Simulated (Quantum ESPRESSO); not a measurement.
# MgS (Niningerite): potentials for phonons

Wanted: the same phonon run on MgS (Niningerite) at several levels.

Calculated with Quantum ESPRESSO 7.5; DFT LDA, scalar-relativistic, plane waves, PseudoDojo norm-conserving pseudopotentials.

### 1. The starting structure

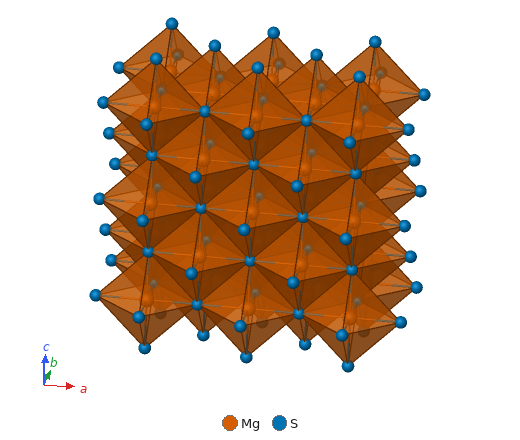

The starting structure, seen slightly off an axis (magnesium orange, sulfur blue). 2×1×2 cells are drawn. This picture shows the conventional cell, with its axes. Some periodic images of atoms are drawn too.

### 2. A probe with smearing

A cheap run with smearing and empty bands tells whether the crystal has a gap, which decides between fixed occupations and smearing later on.

probe.in reads:

```
&control
   calculation = 'scf'
   prefix = 'x'
   outdir = './tmp'
   pseudo_dir = './pseudo'
   tprnfor = .true.
   tstress = .true.
   verbosity = 'high'
/
&system
   ibrav = 0
   nat = 2
   ntyp = 2
   ecutwfc = 84.0
   occupations = 'smearing'
   smearing = 'gaussian'
   degauss = 0.01
/
&electrons
   conv_thr = 1.0d-07
   mixing_beta = 0.7
   electron_maxstep = 100
/
ATOMIC_SPECIES
 Mg     24.3050  Mg.upf
 S      32.0600  S.upf
CELL_PARAMETERS angstrom
     0.000000000    2.601650000    2.601650000
     2.601650000    0.000000000    2.601650000
     2.601650000    2.601650000    0.000000000
ATOMIC_POSITIONS crystal
 Mg     0.000000000   0.000000000   0.000000000
 S      0.500000000   0.500000000   0.500000000
K_POINTS automatic
 6 6 6 0 0 0
```

Command:

```bash
> OMP_NUM_THREADS=1 mpirun -n 4 pw.x -nk 4 -in probe.in > probe.out
```

The program printed:

```text
[banners, grids, parts of the stress and lines that vanish by symmetry left out]
Program PWSCF v.7.5
     Message from routine setup:
     using ibrav=0 with symmetry is DISCOURAGED, use correct ibrav instead
[...]
kinetic-energy cutoff     =      84.0000  Ry
     charge density cutoff     =     336.0000  Ry
     scf convergence threshold =      1.0E-07
[...]
Exchange-correlation= SLA  PW   NOGX NOGC
                           (   1   4   0   0   0   0   0)
[...]
48 Sym. Ops., with inversion, found
[...]
(     0          1          0      )
                  (     0          0          1      )
[...]
( -0.0000000  1.0000000  0.0000000 )
                  ( -0.0000000  0.0000000  1.0000000 )
[...]
(     1          0         -1      )
                  (     0          0         -1      )
[...]
(  0.0000000 -1.0000000 -0.0000000 )
[...]
(    -1          1          0      )
                  (     0          1         -1      )
[...]
( -1.0000000  0.0000000 -0.0000000 )
                  ( -0.0000000  1.0000000 -0.0000000 )
[...]
number of k points=    16  Gaussian smearing, width (Ry)=  0.0100
[...]
End of self-consistent calculation
[...]
the Fermi energy is     7.9961 ev
!    total energy              =    -140.89756117 Ry
[...]
convergence has been achieved in   6 iterations
[...]
atom    1 type  1   force =    -0.00000000    0.00000000    0.00000000
     atom    2 type  2   force =     0.00000000   -0.00000000   -0.00000000
[...]
Total force =     0.000000     Total SCF correction =     0.000000
[...]
total   stress  (Ry/bohr**3)                   (kbar)     P=      -31.47
[...]
XML data file, charge density, pseudopotentials, collected wavefunctions

   JOB DONE.
```

It took 2.8 s on 4 MPI ranks of Arm Neoverse V2, shared host; 11 s of CPU time.

This step gave:

| Quantity | Value |
| --- | --- |
| volume per atom | 17.61 Å³ |
| pressure | -3.147 GPa |
| gap on the k-mesh | 2.559 eV |

A gap of 2.6 eV opens on this mesh, so the crystal is taken as an insulator; the start stands at -3.1 GPa.

### 3. Relaxing the cell and atoms

The relaxation runs at a cutoff a fifth above that of the response, since stress converges more slowly with the basis than frequencies do. Forces and stress are brought to rest with tight thresholds.

relax.in reads:

```
&control
   calculation = 'vc-relax'
   prefix = 'x'
   outdir = './tmp'
   pseudo_dir = './pseudo'
   tprnfor = .true.
   tstress = .true.
   forc_conv_thr = 2.0d-05
   etot_conv_thr = 1.0d-07
   nstep = 40
/
&system
   ibrav = 0
   nat = 2
   ntyp = 2
   ecutwfc = 101
   occupations = 'fixed'
   nbnd = 10
/
&electrons
   conv_thr = 1.0d-11
   mixing_beta = 0.7
   electron_maxstep = 100
/
&ions
/
&cell
   press_conv_thr = 0.2
/
ATOMIC_SPECIES
 Mg     24.3050  Mg.upf
 S      32.0600  S.upf
CELL_PARAMETERS angstrom
     0.000000000    2.601650000    2.601650000
     2.601650000    0.000000000    2.601650000
     2.601650000    2.601650000    0.000000000
ATOMIC_POSITIONS crystal
 Mg     0.000000000   0.000000000   0.000000000
 S      0.500000000   0.500000000   0.500000000
K_POINTS automatic
 6 6 6 0 0 0
```

Command:

```bash
> OMP_NUM_THREADS=1 mpirun -n 4 pw.x -nk 4 -in relax.in > relax.out
```

The program printed:

```text
[banners, grids, parts of the stress and lines that vanish by symmetry left out]
[banner, memory and clock lines left out]
Program PWSCF v.7.5

[...]
kinetic-energy cutoff     =     101.0000  Ry
     charge density cutoff     =     404.0000  Ry
     scf convergence threshold =      1.0E-11
[...]
energy convergence thresh.=      1.0E-07
     force convergence thresh. =      2.0E-05
     press convergence thresh. =      2.0E-01
     Exchange-correlation= SLA  PW   NOGX NOGC
                           (   1   4   0   0   0   0   0)
[...]
48 Sym. Ops., with inversion, found
[...]
number of k points=    16
[...]
End of self-consistent calculation
[...]
highest occupied, lowest unoccupied level (ev):     6.1711    8.7305
!    total energy              =    -140.89759393 Ry
[...]
convergence has been achieved in  10 iterations
[...]
atom    1 type  1   force =    -0.00000000    0.00000000    0.00000000
     atom    2 type  2   force =     0.00000000   -0.00000000   -0.00000000
     Total force =     0.000000     Total SCF correction =     0.000000
[...]
total   stress  (Ry/bohr**3)                   (kbar)     P=      -31.42
[...]
number of bfgs steps    =   0
[...]
CELL_PARAMETERS (angstrom)
[...]
ATOMIC_POSITIONS (crystal)
Mg               0.0000000000        0.0000000000       -0.0000000000
S                0.5000000000        0.5000000000        0.5000000000
[...]
New effective cutoffs (rho, wfc):  407.35  102.08
[...]
End of self-consistent calculation
[...]
highest occupied, lowest unoccupied level (ev):     6.3580    8.9508
!    total energy              =    -140.89825536 Ry
[...]
convergence has been achieved in   6 iterations
[...]
atom    1 type  1   force =     0.00000000   -0.00000000   -0.00000000
     atom    2 type  2   force =     0.00000000   -0.00000000   -0.00000000
     Total force =     0.000000     Total SCF correction =     0.000000
[...]
total   stress  (Ry/bohr**3)                   (kbar)     P=      -19.79
[...]
number of bfgs steps    =   1
[...]
CELL_PARAMETERS (angstrom)
[...]
ATOMIC_POSITIONS (crystal)
Mg              -0.0000000000       -0.0000000000        0.0000000000
S                0.5000000000        0.5000000000        0.5000000000
[...]
New effective cutoffs (rho, wfc):  414.00  103.74
[...]
End of self-consistent calculation
[...]
highest occupied, lowest unoccupied level (ev):     6.6464    9.2891
!    total energy              =    -140.89865277 Ry
[...]
convergence has been achieved in   7 iterations
[...]
atom    1 type  1   force =     0.00000000   -0.00000000   -0.00000000
     atom    2 type  2   force =    -0.00000000    0.00000000    0.00000000
     Total force =     0.000000     Total SCF correction =     0.000000
[...]
total   stress  (Ry/bohr**3)                   (kbar)     P=       -0.67
[...]
number of bfgs steps    =   2
[...]
CELL_PARAMETERS (angstrom)
[...]
ATOMIC_POSITIONS (crystal)
[...]
New effective cutoffs (rho, wfc):  414.23  103.80
[...]
End of self-consistent calculation
[...]
highest occupied, lowest unoccupied level (ev):     6.6565    9.3010
!    total energy              =    -140.89865319 Ry
[...]
convergence has been achieved in   6 iterations
[...]
atom    1 type  1   force =     0.00000000    0.00000000    0.00000000
     atom    2 type  2   force =    -0.00000000   -0.00000000   -0.00000000
     Total force =     0.000000     Total SCF correction =     0.000000
[...]
total   stress  (Ry/bohr**3)                   (kbar)     P=        0.03
[...]
number of bfgs steps    =   3
[...]
small trust_radius: resetting bfgs history
[...]
CELL_PARAMETERS (angstrom)
[...]
ATOMIC_POSITIONS (crystal)
[...]
New effective cutoffs (rho, wfc):  414.22  103.80
[...]
End of self-consistent calculation
[...]
highest occupied, lowest unoccupied level (ev):     6.6564    9.3008
!    total energy              =    -140.89865319 Ry
[...]
convergence has been achieved in   3 iterations
[...]
atom    1 type  1   force =    -0.00000000   -0.00000000    0.00000000
     atom    2 type  2   force =     0.00000000    0.00000000   -0.00000000
     Total force =     0.000000     Total SCF correction =     0.000000
[...]
total   stress  (Ry/bohr**3)                   (kbar)     P=        0.02
[...]
bfgs converged in   5 scf cycles and   4 bfgs steps
[...]
End of BFGS Geometry Optimization
     Final enthalpy           =    -140.8986531910 Ry
     File ./tmp/x.bfgs deleted, as requested
[...]
CELL_PARAMETERS (angstrom)
[...]
ATOMIC_POSITIONS (crystal)
Mg              -0.0000000000       -0.0000000000        0.0000000000
S                0.5000000000        0.5000000000        0.5000000000
[...]
Final scf calculation at the relaxed structure.
[...]
kinetic-energy cutoff     =     101.0000  Ry
     charge density cutoff     =     404.0000  Ry
     scf convergence threshold =      1.0E-13
[...]
press convergence thresh. =      2.0E-01
     Exchange-correlation= SLA  PW   NOGX NOGC
                           (   1   4   0   0   0   0   0)
[...]
48 Sym. Ops., with inversion, found
[...]
number of k points=    16
[...]
End of self-consistent calculation
[...]
highest occupied, lowest unoccupied level (ev):     6.6564    9.3008
!    total energy              =    -140.89865104 Ry
[...]
convergence has been achieved in  11 iterations
[...]
atom    1 type  1   force =    -0.00000000    0.00000000    0.00000000
     atom    2 type  2   force =     0.00000000    0.00000000    0.00000000
     Total force =     0.000000     Total SCF correction =     0.000000
[...]
total   stress  (Ry/bohr**3)                   (kbar)     P=       -0.00
[...]
XML data file, charge density, pseudopotentials, collected wavefunctions
```

It took 14 s on 4 MPI ranks.

Step by step:

| step | energy less that of the first step (eV) | largest force (eV/Å) | pressure (GPa) | volume (Å³) |
| --- | --- | --- | --- | --- |
| 1 | 0.0000 | 0.0000 | -3.14 | 35.22 |
| 2 | -0.0090 | 0.0000 | -1.98 | 34.66 |
| 3 | -0.0144 | 0.0000 | -0.07 | 33.83 |
| 4 | -0.0144 | 0.0000 | 0.00 | 33.80 |
| 5 | -0.0144 | 0.0000 | 0.00 | 33.80 |
| 6 | -0.0144 | 0.0000 | 0.00 | 33.80 |

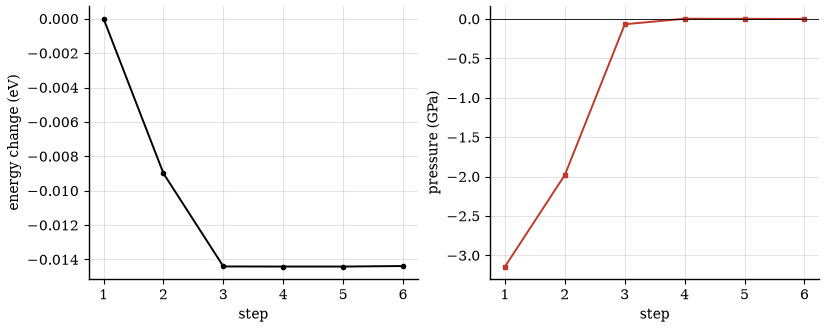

Energy and pressure along the relaxation.

| conventional cell, symmetrised | before | after | change |
| --- | --- | --- | --- |
| a (Å) | 5.203 | 5.132 | -1.4 % |
| b (Å) | 5.203 | 5.132 | -1.4 % |
| c (Å) | 5.203 | 5.132 | -1.4 % |
| volume (Å³/atom) | 17.61 | 16.90 | -4.0 % |

Final coordinates:

```cif
data_structure
_symmetry_space_group_name_H-M 'P 1'
_symmetry_Int_Tables_number 1
_cell_length_a 3.6292
_cell_length_b 3.6292
_cell_length_c 3.6292
_cell_angle_alpha 60.000
_cell_angle_beta 60.000
_cell_angle_gamma 60.000
_cell_volume 33.80
loop_
_atom_site_label
_atom_site_type_symbol
_atom_site_fract_x
_atom_site_fract_y
_atom_site_fract_z
_atom_site_occupancy
Mg1 Mg 0.00000 0.00000 0.00000 1
S2 S 0.50000 0.50000 0.50000 1
```

The last row of the table of steps is pw.x's closing run on a basis chosen anew for the final cell, so its energy can jump.

This step gave:

```
volume per atom   : 16.90 Å³
pressure          : 0 GPa
gap on the k-mesh : 2.644 eV
```

The volume changes by -4.0 % from the cell with which this run began.

### 4. Self-consistent run for the response

Perturbation theory inherits every error of the wavefunctions, so the threshold is set near the limit of the arithmetic. With a gap, occupations are fixed, which also allows the response to an electric field.

scf.in reads:

```
&control
   calculation = 'scf'
   prefix = 'x'
   outdir = './tmp'
   pseudo_dir = './pseudo'
   tprnfor = .true.
   tstress = .true.
/
&system
   ibrav = 0
   nat = 2
   ntyp = 2
   ecutwfc = 84.0
   occupations = 'fixed'
   nbnd = 10
/
&electrons
   conv_thr = 1.0d-12
   mixing_beta = 0.7
   electron_maxstep = 100
/
ATOMIC_SPECIES
 Mg     24.3050  Mg.upf
 S      32.0600  S.upf
CELL_PARAMETERS angstrom
     0.000000000    2.566206456    2.566206456
     2.566206456    0.000000000    2.566206456
     2.566206456    2.566206456    0.000000000
ATOMIC_POSITIONS crystal
 Mg     0.000000000   0.000000000   0.000000000
 S      0.500000000   0.500000000   0.500000000
K_POINTS automatic
 6 6 6 0 0 0
```

Command:

```bash
> OMP_NUM_THREADS=1 mpirun -n 4 pw.x -nk 4 -in scf.in > scf.out
```

The program printed:

```text
[banners, grids, parts of the stress and lines that vanish by symmetry left out]
[banner, memory and clock lines left out]
Program PWSCF v.7.5

[...]
kinetic-energy cutoff     =      84.0000  Ry
     charge density cutoff     =     336.0000  Ry
     scf convergence threshold =      1.0E-12
[...]
Exchange-correlation= SLA  PW   NOGX NOGC
                           (   1   4   0   0   0   0   0)
[...]
48 Sym. Ops., with inversion, found
[...]
number of k points=    16
[...]
End of self-consistent calculation
[...]
highest occupied, lowest unoccupied level (ev):     6.6564    9.3009
!    total energy              =    -140.89861756 Ry
[...]
convergence has been achieved in  11 iterations
[...]
atom    1 type  1   force =    -0.00000000    0.00000000   -0.00000000
     atom    2 type  2   force =     0.00000000    0.00000000   -0.00000000
     Total force =     0.000000     Total SCF correction =     0.000000
[...]
total   stress  (Ry/bohr**3)                   (kbar)     P=       -0.15
[...]
XML data file, charge density, pseudopotentials, collected wavefunctions
```

Wall time 3.7 s (4 MPI ranks).

Numbers from this step:

```yaml
pressure: -0.015 GPa
gap_on_the_k_mesh: 2.645 eV
```

The cell stands at -0.015 GPa, close enough for phonons.

(Continued in part 2 of 3.)

[Host names and launcher messages were left out of these logs when they were recorded.]

[Logs are printed without paths, hosts, clocks, repeated set-up lines and the standing remarks that a program may print on its own settings, such as how far it seeks lower states.]

[Hosts, paths, dates, database ids (printed as entryN), source tags and the programs' standing remarks are cut or masked in the printed files.]
